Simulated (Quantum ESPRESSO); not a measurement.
# The crystal structure of TiTe₂

TiTe₂ (space group P3̄m1, No. 164); a = 3.672 Å and c = 6.331 Å. This is the relaxed structure, by LDA in Quantum ESPRESSO.

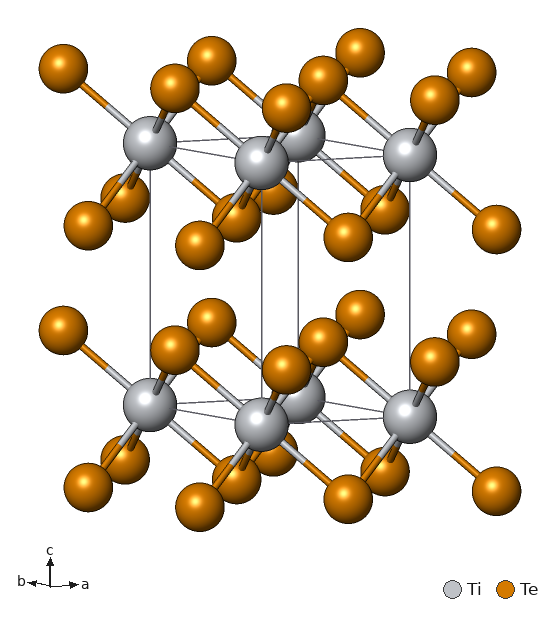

Thin lines mark the conventional cell. Atoms beyond the cell are drawn where they complete the neighbours of those inside.

Each Ti has six Te neighbours, 2.72 Å away, at the corners of an octahedron. The TiTe₆ octahedra share edges with one another. Each Te is bound to three Ti. The bonds drawn link the atoms into layers; none run from one layer to the next.

With 1 formula unit in a cell of 73.9 Å³ the density is 6.81 g/cm³.

The run (Quantum ESPRESSO's pw.x, cell relaxation, LDA, TiTe2, 3 atoms, k-mesh 9×9×6, cutoff 612.3 eV) took 2 min on 4 MPI ranks of Intel Xeon at 2.30GHz, shared host.

[This study's Quantum ESPRESSO runs used version 7.5.]
